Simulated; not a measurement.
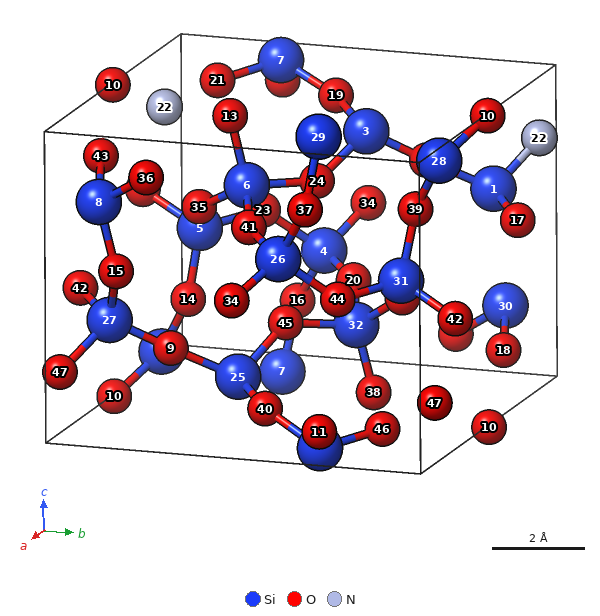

*The structure as given in the input (ball-and-stick view of the cell of the calculation, seen slightly off an axis; atoms are numbered from 1 in the order of the input). An atom can appear more than once, as a periodic image.*

## Si16NO30: geometry relaxation (part 1 of 2)

Si16NO30 (defect cell, 47 atoms in the cell), computed with DFT PBE, scalar-relativistic, plane waves, PAW, PAW set soft_1, spin-polarised.

The structure derives from an entry of the Crystallography Open Database. It belongs to a series of runs on one base structure; here: end point A relaxed. Figures and captions count atoms from 1; the log counts them from 0 in places.

**The program's output**
```
Engine: dft, aarch64-unknown-linux-gnu
Pseudopotentials: kind: paw
Pseudopotential: Si, paw, valence charge 4, recommended cutoff 420 eV (normal), [file]
Pseudopotential: O, paw, valence charge 6, recommended cutoff 420 eV (normal), [file]
Pseudopotential: N, paw, valence charge 5, recommended cutoff 420 eV (normal), [file]
Functional definition: PBE
  parameter kappa = 0.804
  parameter beta = 0.06672455060314922
  exchange = pbe_x(kappa = kappa, mu = beta*pi^2/3)
  correlation = pbe_c(beta = beta)
Crystal: 47 atoms, lattice volume = 532.488 Å³
Basis set: ecut = 420 eV, 10451 PW (Γ), exchange–correlation on 120×120×96 points (8 copies of the dense FFT grid, shifted against one another)
Bands: 172, of which v1, the nominal top of the filled ones, is band 125 counted from 1 (124 counted from 0)
Symmetry: 1 space group operations
Space group: P1 (ITA 1), of the structure as read, at distance tolerance 8.1e-5 Å
Magnetic group: BNS 1.1 (UNI 1), of the structure as read, at distance tolerance 8.1e-5 Å
k-points: 2
Non-local potential: Si, projectors of the file, l = 0: 2, l = 1: 2, l = 2: 1
Non-local potential: O, projectors of the file, l = 0: 2, l = 1: 2, l = 2: 1
Non-local potential: N, projectors of the file, l = 0: 2, l = 1: 2, l = 2: 1
PAW form: soft (Blöchl's): semilocal exchange-correlation on the pseudo side does not see the compensation charge
PAW one-centre angular grid: Si, 110 points (default); XC on 64 Gauss nodes
PAW one-centre angular grid: O, 110 points (default); XC on 64 Gauss nodes
PAW one-centre angular grid: N, 110 points (default); XC on 64 Gauss nodes
Initial density: superposition of atomic densities (chi_scale 0.1, normalization cell, long waves kept (reshape's long-wave potential 0.41 eV rms))
Starting moments: Σ|m| = 1 μB on 1 of 47 sites
Initial wavefunctions: pseudopotential atomic-orbital guess
Functional: x = pbe(κ = 0.804, μ = 0.2195149727645171), c = pbe(β = 0.06672455060314922)
SCF iter   1: F=—  HF=-27653.284696 eV  |F-HF|=—  |Δ(HF+E_count)|=         —  Δρ=7.58e-2 (↑7.00e-2 ↓7.58e-2)  dr2=1.06e2  dr2_m=4.34e-1  M=0.336 μB ∫|m|=0.460 μB  β_m=0.30  ethr=3.10e-3  ⟨swp⟩=6.0  Hψ=3080  notcnv=0  defer=84
preconditioner: auto → Kerker (q_TF=auto, 2.404 Å⁻¹)  [metal: Δε(μ)=0.028 eV  Ē_g=18.015 eV  σ=0.050 eV  W_gap=0.31  n_scr=128 (ndim 8)  ℏωp=25.4 eV  f_vac=0.000  D(μ)=11.02/eV (n_scr^D=72)]
spin=Collinear: Kerker preconditioning applied to the charge; magnetization (m = ρ↑ − ρ↓) channel mixes plain (no charge-response kernel on spin).
SCF iter   2: F=—  HF=-27632.647965 eV  |F-HF|=—  |Δ(HF+E_count)|=    2.06e1  Δρ=4.18e-2 (↑3.84e-2 ↓4.18e-2)  dr2=3.63e1  dr2_m=2.19e-1  M=0.731 μB ∫|m|=0.808 μB  β_m=0.30  ethr=3.10e-3  ⟨swp⟩=3.0  Hψ=1316  notcnv=0  defer=170
SCF iter   3: F=—  HF=-27624.170945 eV  |F-HF|=—  |Δ(HF+E_count)|=    8.48e0  Δρ=1.91e-2 (↑1.88e-2 ↓1.91e-2)  dr2=4.69e0  dr2_m=8.11e-2  M=0.976 μB ∫|m|=1.040 μB  β_m=0.30  ethr=3.10e-3  ⟨swp⟩=3.8  Hψ=1269  notcnv=0  defer=170
SCF iter   4: F=—  HF=-27623.730054 eV  |F-HF|=—  |Δ(HF+E_count)|=   4.41e-1  Δρ=5.73e-3 (↑5.29e-3 ↓5.73e-3)  dr2=1.12e0  dr2_m=4.66e-2  M=1.000 μB ∫|m|=1.046 μB  β_m=0.30  ethr=1.88e-3  ⟨swp⟩=2.0  Hψ=1190  notcnv=0  defer=170
SCF iter   5: F=—  HF=-27623.728638 eV  |F-HF|=—  |Δ(HF+E_count)|=   1.42e-3  Δρ=4.07e-3 (↑4.07e-3 ↓3.64e-3)  dr2=4.90e-1  dr2_m=2.45e-2  M=1.000 μB ∫|m|=1.045 μB  β_m=1.00  ethr=4.49e-4  ⟨swp⟩=2.5  Hψ=550  notcnv=0  defer=170
SCF iter   6: F=—  HF=-27623.763029 eV  |F-HF|=—  |Δ(HF+E_count)|=   3.44e-2  Δρ=1.55e-3 (↑1.55e-3 ↓1.48e-3)  dr2=1.67e-1  dr2_m=1.86e-3  M=1.000 μB ∫|m|=1.067 μB  β_m=0.30  ethr=1.97e-4  ⟨swp⟩=3.0  Hψ=1208  notcnv=0  defer=170
SCF iter   7: F=—  HF=-27623.736000 eV  |F-HF|=—  |Δ(HF+E_count)|=   2.70e-2  Δρ=1.35e-3 (↑1.32e-3 ↓1.35e-3)  dr2=8.57e-2  dr2_m=1.48e-3  M=1.000 μB ∫|m|=1.069 μB  β_m=1.00  ethr=6.72e-5  ⟨swp⟩=2.2  Hψ=813  notcnv=0  defer=170
SCF iter   8: F=—  HF=-27623.727289 eV  |F-HF|=—  |Δ(HF+E_count)|=   8.71e-3  Δρ=8.51e-4 (↑8.49e-4 ↓8.51e-4)  dr2=3.97e-2  dr2_m=2.67e-4  M=1.000 μB ∫|m|=1.077 μB  β_m=1.00  ethr=3.44e-5  ⟨swp⟩=2.0  Hψ=1006  notcnv=0  defer=170
SCF iter   9: F=—  HF=-27623.728871 eV  |F-HF|=—  |Δ(HF+E_count)|=   1.58e-3  Δρ=4.44e-4 (↑4.36e-4 ↓4.44e-4)  dr2=1.62e-2  dr2_m=5.40e-5  M=1.000 μB ∫|m|=1.081 μB  β_m=1.00  ethr=1.60e-5  ⟨swp⟩=2.2  Hψ=817  notcnv=0  defer=170
SCF iter  10: F=—  HF=-27623.725960 eV  |F-HF|=—  |Δ(HF+E_count)|=   2.91e-3  Δρ=4.78e-4 (↑4.78e-4 ↓4.75e-4)  dr2=6.70e-3  dr2_m=2.02e-5  M=1.000 μB ∫|m|=1.083 μB  β_m=0.30  ethr=6.50e-6  ⟨swp⟩=2.5  Hψ=833  notcnv=0  defer=170
Mixer restart at iter 10: flushing history
spin-set hold released at iteration 10 (site moments contracting): the magnetisation degrees of freedom join the quasi-Newton model from the next iteration; the mixer history was flushed
SCF iter  11: F=—  HF=-27623.726613 eV  |F-HF|=—  |Δ(HF+E_count)|=   6.53e-4  Δρ=3.62e-4 (↑3.62e-4 ↓3.60e-4)  dr2=5.28e-3  dr2_m=1.30e-5  M=1.000 μB ∫|m|=1.083 μB  β_m=0.65  ethr=2.69e-6  ⟨swp⟩=1.0  Hψ=560  notcnv=0  defer=170
preconditioner: auto → Resta (q_TF=auto, 2.404 Å⁻¹)  ε∞=3.3  [insulator: Δε(μ)=0.499 eV  Ē_g=16.924 eV  σ=0.050 eV  W_gap=1.00  n_scr=128 (ndim 8)  ℏωp=25.4 eV  f_vac=0.017  D(μ)=0.00/eV (n_scr^D=0)  ε∞_Penn≈3.3]
spin=Collinear: Resta preconditioning applied to the charge; magnetization (m = ρ↑ − ρ↓) channel mixes plain (no charge-response kernel on spin).
SCF iter  12: F=—  HF=-27623.727095 eV  |F-HF|=—  |Δ(HF+E_count)|=   4.83e-4  Δρ=1.60e-4 (↑1.11e-4 ↓1.60e-4)  dr2=7.96e-4  dr2_m=1.14e-5  M=1.000 μB ∫|m|=1.084 μB  β_m=0.79  ethr=2.12e-6  ⟨swp⟩=2.0  Hψ=981  notcnv=0  defer=170
SCF iter  13: F=—  HF=-27623.727058 eV  |F-HF|=—  |Δ(HF+E_count)|=   3.72e-5  Δρ=1.64e-4 (↑1.13e-4 ↓1.64e-4)  dr2=5.06e-4  dr2_m=7.88e-6  M=1.000 μB ∫|m|=1.084 μB  β_m=0.68  ethr=3.20e-7  ⟨swp⟩=2.2  Hψ=940  notcnv=0  defer=170
SCF iter  14: F=—  HF=-27623.726985 eV  |F-HF|=—  |Δ(HF+E_count)|=   7.31e-5  Δρ=6.08e-5 (↑3.13e-5 ↓6.08e-5)  dr2=4.91e-5  dr2_m=2.57e-6  M=1.000 μB ∫|m|=1.084 μB  β_m=0.64  ethr=2.03e-7  ⟨swp⟩=2.0  Hψ=896  notcnv=0  defer=170
iter 15 did not close the SCF: its close was put off for a magnetic moment that had not settled (scf_convergence_deferred on its scf_iter line)
SCF iter  15: F=-27623.726984 eV  HF=-27623.726983 eV  |F-HF|=3.48e-7  |Δ(HF+E_count)|=   1.66e-6  Δρ=1.62e-5 (↑1.51e-5 ↓1.62e-5)  dr2=3.96e-6  dr2_m=1.46e-7  M=1.000 μB ∫|m|=1.084 μB  β_m=0.69  ethr=9.04e-9  ⟨swp⟩=4.2  Hψ=2070  notcnv=0
SCF iter  16: F=-27623.726985 eV  HF=-27623.726985 eV  |F-HF|=7.17e-8  |Δ(HF+E_count)|=   1.41e-6  Δρ=4.99e-6 (↑3.82e-6 ↓4.99e-6)  dr2=3.32e-7  dr2_m=1.97e-8  M=1.000 μB ∫|m|=1.084 μB  ethr=1.59e-9  ⟨swp⟩=2.0  Hψ=1831  notcnv=0
SCF 1 converged in 16 iterations: F = -27623.726985 eV  dr2 = 3.32e-7
  greatest PAW one-centre occupation: 0.869 electrons in one spin orbital (limit 2), on the O atom at site 46 (counted from 0), in its partial waves of l = 0
relax step   1: F+E_penalty+E_count = -27623.72698486 eV  Δ(F+E_penalty+E_count) = +0.000e0 eV  max|allowed force component| = 4.964e0 eV/Å  Δτ_max = 0.0000 Å  (16 SCF iters, dr2 threshold 2.25e-5 eV, accepted)
Initial density: handed on by an earlier stage of this run
Starting moments: Σ|m| = 1 μB on 1 of 47 sites; this step starts from the density that it was given
Initial wavefunctions: those handed on with the density
iter 1 solved again at ethr=2.41e-4 eV; its pass at ethr=3.10e-3 eV (dr2=6.00e-1 eV) is discarded
SCF iter   1: F=—  HF=-27625.630360 eV  |F-HF|=—  |Δ(HF+E_count)|=         —  Δρ=6.84e-3 (↑5.14e-3 ↓6.84e-3)  dr2=6.44e-1  dr2_m=2.54e-2  M=1.000 μB ∫|m|=1.083 μB  β_m=0.30  ethr=2.41e-4  ⟨swp⟩=1.2  Hψ=2590  notcnv=0  defer=170
[...]
preconditioner: auto → Resta (q_TF=auto, 2.404 Å⁻¹)  ε∞=3.3  [insulator: Δε(μ)=0.371 eV  Ē_g=16.844 eV  σ=0.050 eV  W_gap=1.00  n_scr=128 (ndim 8)  ℏωp=25.4 eV  f_vac=0.015  D(μ)=0.00/eV (n_scr^D=0)  ε∞_Penn≈3.3]
spin=Collinear: Resta preconditioning applied to the charge; magnetization (m = ρ↑ − ρ↓) channel mixes plain (no charge-response kernel on spin).
  greatest PAW one-centre occupation: 0.867 electrons in one spin orbital (limit 2), on the O atom at site 46 (counted from 0), in its partial waves of l = 0
relax step   2: F+E_penalty+E_count = -27625.47975425 eV  Δ(F+E_penalty+E_count) = -1.753e0 eV  max|allowed force component| = 2.829e0 eV/Å  Δτ_max = 0.1063 Å  (7 SCF iters, dr2 threshold 1.00e-4 eV, accepted)
preconditioner: auto → Resta (q_TF=auto, 2.404 Å⁻¹)  ε∞=3.3  [insulator: Δε(μ)=0.336 eV  Ē_g=16.736 eV  σ=0.050 eV  W_gap=1.00  n_scr=128 (ndim 8)  ℏωp=25.4 eV  f_vac=0.020  D(μ)=0.00/eV (n_scr^D=0)  ε∞_Penn≈3.3]
spin=Collinear: Resta preconditioning applied to the charge; magnetization (m = ρ↑ − ρ↓) channel mixes plain (no charge-response kernel on spin).
  greatest PAW one-centre occupation: 0.864 electrons in one spin orbital (limit 2), on the O atom at site 14 (counted from 0), in its partial waves of l = 0
relax step   3: F+E_penalty+E_count = -27626.69500295 eV  Δ(F+E_penalty+E_count) = -1.215e0 eV  max|allowed force component| = 7.727e-1 eV/Å  Δτ_max = 0.1971 Å  (8 SCF iters, dr2 threshold 1.00e-4 eV, accepted)
preconditioner: auto → Resta (q_TF=auto, 2.404 Å⁻¹)  ε∞=3.3  [insulator: Δε(μ)=0.524 eV  Ē_g=16.715 eV  σ=0.050 eV  W_gap=1.00  n_scr=128 (ndim 8)  ℏωp=25.4 eV  f_vac=0.018  D(μ)=0.00/eV (n_scr^D=0)  ε∞_Penn≈3.3]
spin=Collinear: Resta preconditioning applied to the charge; magnetization (m = ρ↑ − ρ↓) channel mixes plain (no charge-response kernel on spin).
  greatest PAW one-centre occupation: 0.865 electrons in one spin orbital (limit 2), on the O atom at site 14 (counted from 0), in its partial waves of l = 0
relax step   4: F+E_penalty+E_count = -27626.84586814 eV  Δ(F+E_penalty+E_count) = -1.509e-1 eV  max|allowed force component| = 6.387e-1 eV/Å  Δτ_max = 0.2000 Å  (8 SCF iters, dr2 threshold 4.45e-5 eV, accepted)
preconditioner: auto → Resta (q_TF=auto, 2.404 Å⁻¹)  ε∞=3.3  [insulator: Δε(μ)=0.595 eV  Ē_g=16.720 eV  σ=0.050 eV  W_gap=1.00  n_scr=128 (ndim 8)  ℏωp=25.4 eV  f_vac=0.019  D(μ)=0.00/eV (n_scr^D=0)  ε∞_Penn≈3.3]
spin=Collinear: Resta preconditioning applied to the charge; magnetization (m = ρ↑ − ρ↓) channel mixes plain (no charge-response kernel on spin).
relax step   5: F+E_penalty+E_count = -27626.93425432 eV  Δ(F+E_penalty+E_count) = -8.839e-2 eV  max|allowed force component| = 3.062e-1 eV/Å  Δτ_max = 0.0960 Å  (8 SCF iters, dr2 threshold 3.04e-5 eV, accepted)
preconditioner: auto → Resta (q_TF=auto, 2.404 Å⁻¹)  ε∞=3.3  [insulator: Δε(μ)=0.669 eV  Ē_g=16.731 eV  σ=0.050 eV  W_gap=1.00  n_scr=128 (ndim 8)  ℏωp=25.4 eV  f_vac=0.018  D(μ)=0.00/eV (n_scr^D=0)  ε∞_Penn≈3.3]
spin=Collinear: Resta preconditioning applied to the charge; magnetization (m = ρ↑ − ρ↓) channel mixes plain (no charge-response kernel on spin).
relax step   6: F+E_penalty+E_count = -27626.94698957 eV  Δ(F+E_penalty+E_count) = -1.274e-2 eV  max|allowed force component| = 6.885e-2 eV/Å  Δτ_max = 0.0433 Å  (7 SCF iters, dr2 threshold 2.15e-5 eV, accepted)
preconditioner: auto → Resta (q_TF=auto, 2.404 Å⁻¹)  ε∞=3.3  [insulator: Δε(μ)=0.634 eV  Ē_g=16.725 eV  σ=0.050 eV  W_gap=1.00  n_scr=128 (ndim 8)  ℏωp=25.4 eV  f_vac=0.018  D(μ)=0.00/eV (n_scr^D=0)  ε∞_Penn≈3.3]
spin=Collinear: Resta preconditioning applied to the charge; magnetization (m = ρ↑ − ρ↓) channel mixes plain (no charge-response kernel on spin).
relax step   7: F+E_penalty+E_count = -27626.94868961 eV  Δ(F+E_penalty+E_count) = -1.700e-3 eV  max|allowed force component| = 3.046e-2 eV/Å  Δτ_max = 0.0113 Å  (8 SCF iters, accepted)
preconditioner: auto → Resta (q_TF=auto, 2.404 Å⁻¹)  ε∞=3.3  [insulator: Δε(μ)=0.640 eV  Ē_g=16.725 eV  σ=0.050 eV  W_gap=1.00  n_scr=128 (ndim 8)  ℏωp=25.4 eV  f_vac=0.018  D(μ)=0.00/eV (n_scr^D=0)  ε∞_Penn≈3.3]
spin=Collinear: Resta preconditioning applied to the charge; magnetization (m = ρ↑ − ρ↓) channel mixes plain (no charge-response kernel on spin).
relax step   8: F+E_penalty+E_count = -27626.94896133 eV  Δ(F+E_penalty+E_count) = -2.717e-4 eV  max|allowed force component| = 1.618e-2 eV/Å  Δτ_max = 0.0050 Å  (8 SCF iters, accepted)
```

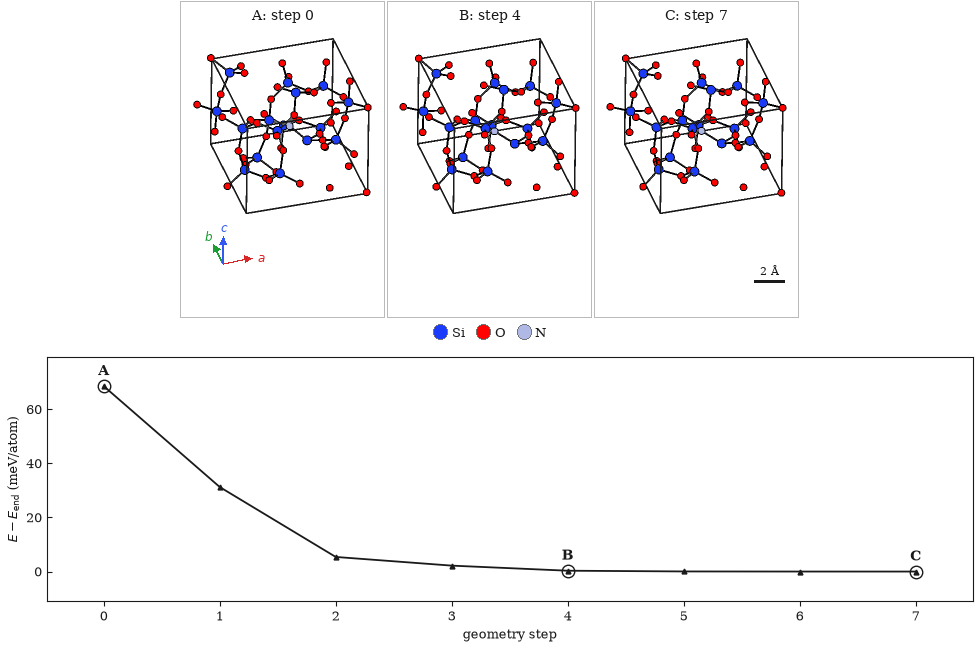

*Frames of the relaxation (ball-and-stick view of the cell of the calculation (origin shifted), with bonded neighbours outside it, seen at an oblique angle) above the curves, on which the letters mark them (the first geometry is step 0 here and step 1 in the log).*

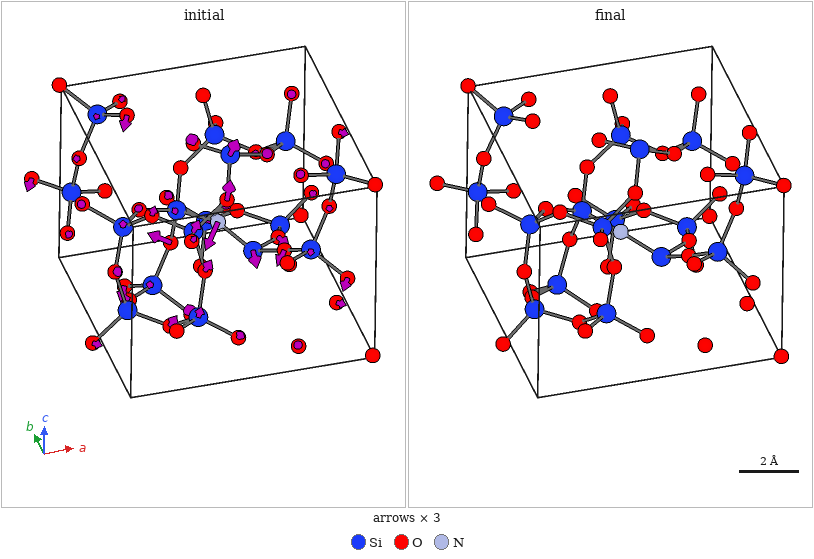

*Before (left) and after (right) the relaxation, at one scale (ball-and-stick view of the cell of the calculation (origin shifted), with bonded neighbours outside it, seen at an oblique angle). The pink arrows give the displacements, magnified 3 times.*

Over 7 geometry steps the energy falls by 68.6 meV per atom. The largest force component goes from 5 to 0.016 eV/Å. The largest move is that of N22, 0.37 Å. By element the largest moves are N 0.37 Å, O 0.33 Å, Si 0.28 Å. The cell stays as it was. Among the contacts that change: Si1–Si30 3.019 → 2.541 Å, Si3–O33 1.495 → 1.604 Å, Si30–O47 1.526 → 1.631 Å, Si1–N22 1.567 → 1.660 Å. Among the angles that change: Si25–O9–Si27 177.5° → 165.0°, Si8–O15–Si27 141.4° → 131.4°, Si4–O20–Si32 155.7° → 146.7°. (Atoms are counted from 1 in the order of the input.)

```
Magnetization: 1.0000 μB (125.0000 up, 124.0000 down)
Absolute magnetization: 1.0885 μB (∫|ρ↑−ρ↓|, with the PAW one-centre terms)
Spin contamination: 0.0040 ħ² per cell (⟨S²⟩ above its minimum at these occupations)
Per-site moments (μB) at R_I (Å): [(0.004743827347993581, 0.6662715151248866), (0.0004675444989847584, 0.6554789434129102), (0.00042751965894290064, 0.6615253959402059), (3.3567686783712276e-5, 0.659292099107439), (0.00019884532651611244, 0.6667207526334019), (6.776630443269193e-5, 0.6627925054061139), (0.00010063002251360576, 0.6650751258656395), (-0.0004601070032561168, 0.669433468178037), (0.0020374020541605803, 0.6561766880646267), (0.0011613910497020757, 0.6554789434129102), (0.012951730513905895, 0.672841025497098), (0.0001816044882252061, 0.6670923955585509), (0.00014112141362816413, 0.6662611358316033), (0.00013364732026270137, 0.6684324432708426), (0.038097153822350543, 0.6660260596576555), (0.00018555085230800424, 0.6689525655950782), (0.006627899714991161, 0.6669478863767629), (0.030193122128275365, 0.6697537383623127), (9.136959911386975e-5, 0.6650751258656395), (0.0032706388703854098, 0.6661064021446531), (0.0045941573178895434, 0.6718359844895208), (0.3711871158958011, 0.6846644969887468), (-6.094948079683072e-5, 0.6733278828834511), (0.0002687370649974995, 0.6689945062333601), (3.6023445763780804e-5, 0.6574753577545979), (4.904967784941225e-5, 0.6592886553616208), (-9.505717712244709e-5, 0.6561766880646267), (2.9765893089837903e-5, 0.6582933685305346), (0.00053953217646565, 0.6659964100756387), (0.02048010771722377, 0.6697537383623127), (1.0207594478051174e-5, 0.6642411035370653), (3.272125114950915e-5, 0.6661064021446531), (0.0077797878405306805, 0.6615253959402059), (0.0009930110072145974, 0.6592886553616208), (0.0006694306449427596, 0.6667207526334019), (0.009553677495189575, 0.6655591803153009), (0.0005681390506702637, 0.66705881599346), (0.00032779020610135766, 0.6733063291859271), (0.0002236932865349105, 0.6697677984899707), (0.00012280713791482442, 0.6659964100756387), (0.0008613444775768307, 0.6627925054061139), (9.237965356671613e-5, 0.6642411035370653), (0.003276868085034743, 0.6655192971299181), (-0.0002807081553061816, 0.6747751220381919), (0.00011335882777096001, 0.6715524052207735), (0.00036108712126445833, 0.6721205559053172), (0.01034160579027912, 0.6707150611340313)]
Free energy (F): -27626.948961 eV
Harris-Foulkes:  -27626.948961 eV  (|F-HF|=4.01e-9)
Internal energy: -27626.948961 eV  (E = F + TS)
E sigma→0 (E₀):  -27626.948961 eV
Fermi energy:    5.254311 eV
--- Per-component energies (eV) ---
  E_band       = -722.324456
  E_kinetic    = 6015.180415
  E_local      = -13392.454721  (includes V_loc(G=0)·N_el)
  E_nonlocal   = 1959.909100
  E_hartree    = 4850.378174
  E_xc         = -3134.399483
  E_vxc        = -3612.471728  (∫ρ·V_xc dr)
  E_paw        = -13232.367087  (= ΣΔE_a)
  E_vpaw       = -1393.268844  (= ΣTr[D̂ρ^β])
  E_aug_tail   = 0.025956  (compensation charges beyond the density's cutoff)
  E_ewald      = -10693.221316
  E_smearing   = -0.000000  (= −TS)
  E_closure    = -0.000000  (closes the sum)
  Σ components = -27626.948961   (vs F -27626.948961, Δ=0.00e0)
```

Cost: the PBE relaxation behind this (47 atoms in its input) took 65 s of wall time on 4 threads of Arm Neoverse V1, with a peak memory of 1.6 GiB. The command was `dft run input.yaml --threads 4 --pin off --max-ram 10240MiB --backend cpu --events-out ev --progress --plain --runs-dir out`. The host was shared with other jobs. The program was a development build.
